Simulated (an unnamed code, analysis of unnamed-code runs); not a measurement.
# The self-interstitial Zn_i (6-fold void) in Li2ZnCl4 (Fd-3m) at charge 0, part 2 of 2

Wanted: the geometry of Zn_i (6-fold void) at charge 0 in Li2ZnCl4 (Fd-3m), and the states that it brings. We take a cell of 56 host atoms with 1 Zn put in.

unnamed code; plane-wave PAW DFT, PBEsol; relaxation and single points of a defect supercell.

So far: The structure; Relaxation, PBEsol.

### 3. Levels and charges at this geometry

Level of this step: plane-wave PAW DFT, PBEsol; single point of a neutral defect supercell on the structure relaxed with PBEsol; PAW set soft_1 (unnamed code).

This run also reports how far each state near the gap is spread.

File q0.point/input.yaml:

```yaml
crystal:
  checkpoint: "../q0.relax_smeared.run"
  host: checkpoint
basis:
  ecutwfc: 420
  xc_grid: 2
hamiltonian:
  xc: pbesol
  pseudopotentials: { kind: paw, paw: { folder: soft_1 }, xc_functional: pbe }
kpoints:
  mp_grid: { grid: [1, 1, 1] }
scf:
  occupations: { method: fermi_dirac, width: 0.01 }
  max_iter: 80
output:
  forces: true
  eigenvalues: true
  charged_corrections:
    epsilon: 3.24
    static_epsilon: 8.04
    defect_position: [0.5, 0.5, 0.753276]
  eigenstates: { localisation: true }
  populations: true
  band_densities: [{ bands: [v1, v1] }, { bands: [c1, c1] }]
  write_density: true
  write_potential: true
  volumetric_format: npy
  elf: true
checkpoint:
  read: "../q0.relax_smeared.run"
  write: "../q0.point.run"
  compress: false
  write_wavefunctions: false
  write_every: 100000
```

Launch:

```sh
dft run input.yaml --threads 4 --pin off --max-ram 7536MiB --backend cpu --events-out ev --progress --plain --runs-dir out
```

Numbers of over 12 decimals in the logs are rounded to 6 here.

Output:

```text
[...]
crystal.checkpoint: the structure is that of <dir>, a `relax` run, at its step 12: its result, under pbesol at a charge of 0 e; 57 atoms read, 0 with a starting moment; crystal.structure_sha256 for this input is
[...]
Crystal: 57 atoms, lattice volume = 1071.315 Å³
Basis set: ecut = 420 eV, 20863 PW (Γ), exchange–correlation on 144×144×144 points (8 copies of the dense FFT grid, shifted against one another)
Bands: 247, of which v1, the nominal top of the filled ones, is band 190 counted from 1 (189 counted from 0)
Symmetry: 1 space group operations
[...]
k-points: 1
[...]
SCF iter   1: F=—  HF=-66804.939466 eV  |F-HF|=—  |Δ(HF+E_count)|=         —  Δρ=2.57e-6  dr2=9.53e-8  ethr=7.91e-11  ⟨swp⟩=3.0  Hψ=600  notcnv=0
[...]
SCF iter   2: F=-66804.939466 eV  HF=-66804.939466 eV  |F-HF|=1.38e-9  |Δ(HF+E_count)|=   8.53e-9  Δρ=1.22e-6  dr2=2.60e-8  ethr=2.51e-11  ⟨swp⟩=9.0  Hψ=1434  notcnv=0
SCF 1 converged in 2 iterations: F = -66804.939466 eV  dr2 = 2.60e-8
[...]
SCF converged after 2 iterations
Free energy (F): -66804.939466 eV
[...]
Internal energy: -66804.939466 eV  (E = F + TS)
E sigma→0 (E₀):  -66804.939466 eV
Fermi energy:    5.651450 eV
[...]
--- Forces (eV/Å), atoms counted from 1 ---
  atom   1  Li    -0.00002893     0.00006354     0.00034728
  atom   2  Li    -0.00009865     0.00009143     0.00025023
  [... 9 atoms left out ...]
  atom  12  Li     0.00026328     0.00034779    -0.00022186
  [... 7 atoms left out ...]
  atom  20  Zn    -0.00038839    -0.00021383     0.00314260
  [... 1 atom left out ...]
  atom  22  Zn    -0.00047800     0.00055126    -0.00016056
  atom  23  Zn     0.00069638    -0.00059582     0.00001392
  [... 2 atoms left out ...]
  atom  26  Cl    -0.00030929     0.00013709     0.00045210
  [... 2 atoms left out ...]
  atom  29  Cl     0.00001726     0.00019679     0.00015722
  [... 18 atoms left out ...]
  atom  48  Cl     0.00021964     0.00041488    -0.00024938
  [... 2 atoms left out ...]
  atom  51  Cl     0.00012366    -0.00026821     0.00068887
  [... 5 atoms left out ...]
  atom  57  Zn    -0.00020265    -0.00075607    -0.00351972
  max |Σ_I F_I| component: 2.72e-5 eV/Å
--- Band table (eV) ---
[...]
--- Löwdin populations: 57 sites ---
  site symbol       q [e]
     0     Li      2.3503
     1     Li      2.3526
  [... 9 atoms left out ...]
    11     Li      2.3503
  [... 7 atoms left out ...]
    19     Zn     11.1526
  [... 1 atom left out ...]
    21     Zn     10.6070
    22     Zn     10.6070
  [... 2 atoms left out ...]
    25     Cl      7.5907
  [... 2 atoms left out ...]
    28     Cl      7.6333
  [... 18 atoms left out ...]
    47     Cl      7.6333
  [... 2 atoms left out ...]
    50     Cl      7.5907
  [... 5 atoms left out ...]
    56     Zn     11.0606
  spilling = 0.007143 (of n_electrons = 380.000000)
--- Band densities, each state counted as filled ---
  window                                       electrons  max residual (eV)  cut levels
  bands: [v1, v1]                               2.000000            9.2e-10           0
  bands: [c1, c1]                               2.000000             3.8e-5           0
```

Wall time 6.8 s (4 threads of Arm Neoverse V1, shared host); peak memory 0.98 GiB.

States next to the filling edge at the first k-point, on the run's own zero (eigenstates.tsv). The participation number counts the atoms that a state is spread over, of 57; bands count from 0.

| spin | band | energy (eV) | occupation | participation | largest share on | share |
| --- | --- | --- | --- | --- | --- | --- |
| both | 184 | 2.270 | 2.00 | 13.8 | Cl29 | 0.14 |
| both | 185 | 2.318 | 2.00 | 32.5 | Cl48 | 0.06 |
| both | 186 | 2.327 | 2.00 | 11.8 | Cl29 | 0.17 |
| both | 187 | 2.397 | 2.00 | 27.8 | Cl29 | 0.07 |
| both | 188 | 2.491 | 2.00 | 22.5 | Cl29 | 0.08 |
| both | 189 | 4.769 | 2.00 | 6.3 | Zn20 | 0.27 |
| both | 190 | 6.534 | 0.00 | 19.1 | Zn22 | 0.11 |
| both | 191 | 7.426 | 0.00 | 20.8 | Zn17 | 0.10 |
| both | 192 | 7.813 | 0.00 | 13.1 | Zn57 | 0.18 |
| both | 193 | 8.183 | 0.00 | 9.1 | Zn23 | 0.20 |
| both | 194 | 8.218 | 0.00 | 10.3 | Zn21 | 0.19 |

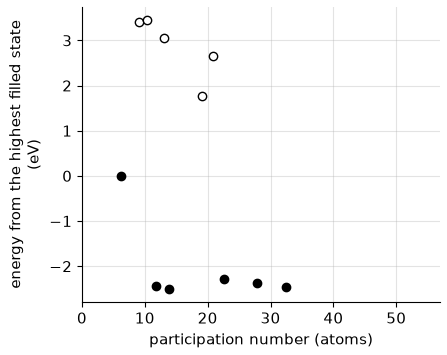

States next to the filling edge at the first k-point: energy against spread. Filled marks are occupied, open marks empty.

Under PBEsol at the zone centre alone, the highest filled state is spread over 6 of 57 atoms, and the lowest empty one, 1.76 eV above it, is spread over 19 of 57 atoms.

Valence electrons by atom (Löwdin), nearest atoms first, with the excess over far atoms of the same element, which can also hold differences between inequivalent host sites (the log counts sites from 0):

| atom | distance from the centre (Å) | electrons | excess |
| --- | --- | --- | --- |
| Zn57 | 0.64 | 11.061 | 0.445 |
| Cl51 | 2.06 | 7.591 | -0.003 |
| Cl26 | 2.06 | 7.591 | -0.003 |
| Cl48 | 2.57 | 7.633 | 0.039 |
| Cl29 | 2.57 | 7.633 | 0.039 |
| Li12 | 2.73 | 2.350 | -0.001 |
| Li1 | 2.74 | 2.350 | -0.001 |
| Zn20 | 2.90 | 11.153 | 0.537 |

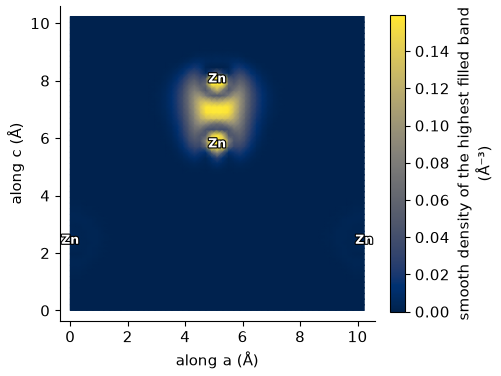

Smooth density of the highest filled band in the ac plane at fractional y = 0.500, through the centre, with atoms of Zn within 0.45 Å of it.

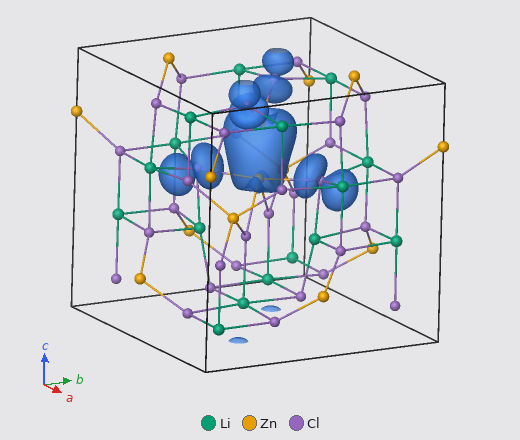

Surface of smooth density of the highest filled band = 0.017 Å⁻³, which holds about 70 % of the integral of its size.

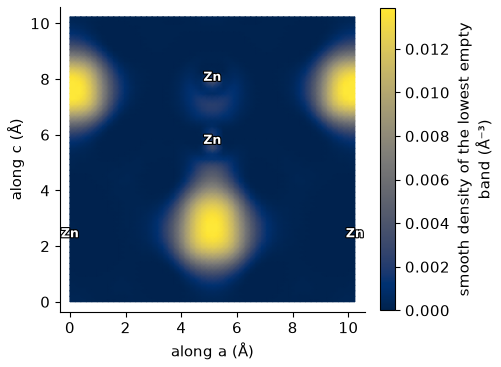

Smooth density of the lowest empty band in the ac plane at fractional y = 0.500, through the centre, with atoms of Zn within 0.45 Å of it.

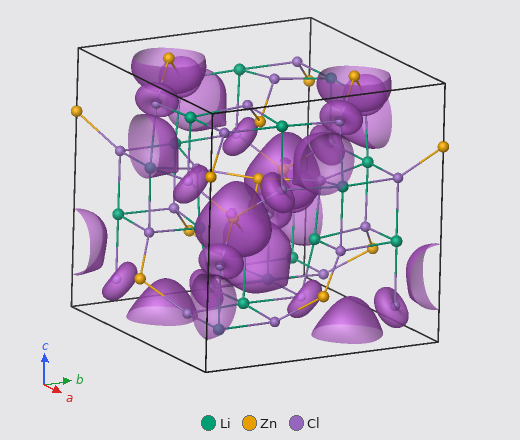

Surface of smooth density of the lowest empty band = 0.0064 Å⁻³, which holds about 70 % of the integral of its size.

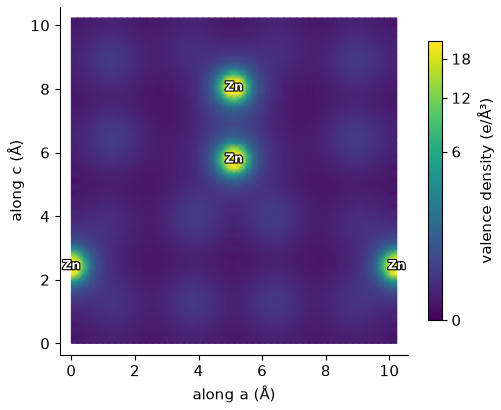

Valence density in the ac plane at fractional y = 0.500, through the centre, with atoms of Zn within 0.45 Å of it. It is the smooth field of the valence electrons, not physical close to the nuclei. The colour scale is stretched toward low values.

From the caveats of place-levels on the PBEsol run of this state at the zone centre alone, each cut to its opening words:

- charge 0: its only k-point is the zone centre, where a defect's energies can be off by tenths of an eV or more
- charge 0: its alignment with the host at atomic sites is doubtful: the mean over the far sites moves by +0.0860 eV from their farther parts to their nearer, more than [...]
- charge 0: its displacements don't fall off away from the defect: farther atoms stand 0.048 Å off the host's places

### 4. What came out

| Quantity | Value |
| --- | --- |
| charge | 0 |
| total moment | none, the run has no spin polarisation |
| energy gained in the first finished relaxation of this state as set up | 3.87 eV, from the start as set up |
| largest displacement from the places given at the start | 0.71 Å |
| neighbours of Zn57 | Zn 2.26, Cl 2.45, Cl 2.45, Cl 2.48, Cl 2.48, Li 3.13, Li 3.14 Å |
| highest filled state at the first k-point | spread over 6 of 57 atoms |
| lowest empty state at the first k-point | 1.76 eV above it, spread over 19 of 57 atoms |

At charge 0 the cell relaxes by 3.87 eV from its start (a figure that depends in part on that start) in its first finished relaxation; after the last one (PBEsol) atoms stand up to 0.71 Å from the places given at the start; at the first k-point the highest filled state is spread over 6 of 57 atoms and the lowest empty one lies 1.76 eV above it. place-levels (PBEsol) holds charge 0 at 0 μB, and puts (+1/0) at 2.38 eV above the valence top, with a gap of 4.19 eV. The energy fell by 3.870 eV from the randomly displaced start; against the sites as typed, Cl29 ends farthest off, by 0.71 Å, once the mean shift is taken out. Zn57 ends 0.64 Å from where it was put, so the defect's name tells the start alone. Limits: sampling at the zone centre alone can move energies of charged and open-shell states by tenths of an eV or more in cells of this size; PBEsol makes the gap too small and tends to spread out bound carriers.

[Logs are printed without paths, hosts, clocks, repeated set-up lines and the standing remarks that a program may print on its own settings, such as how far it seeks lower states.]

[Hosts, paths, dates, database ids (printed as entryN), source tags and the programs' standing remarks are cut or masked in the printed files.]

[A defect's name tells the site on which it was built; relaxed atoms can leave that site.]

[For some hosts the program warned that the k-mesh of the response run may be too coarse for force constants and the static dielectric constant; such warnings are not shown here.]
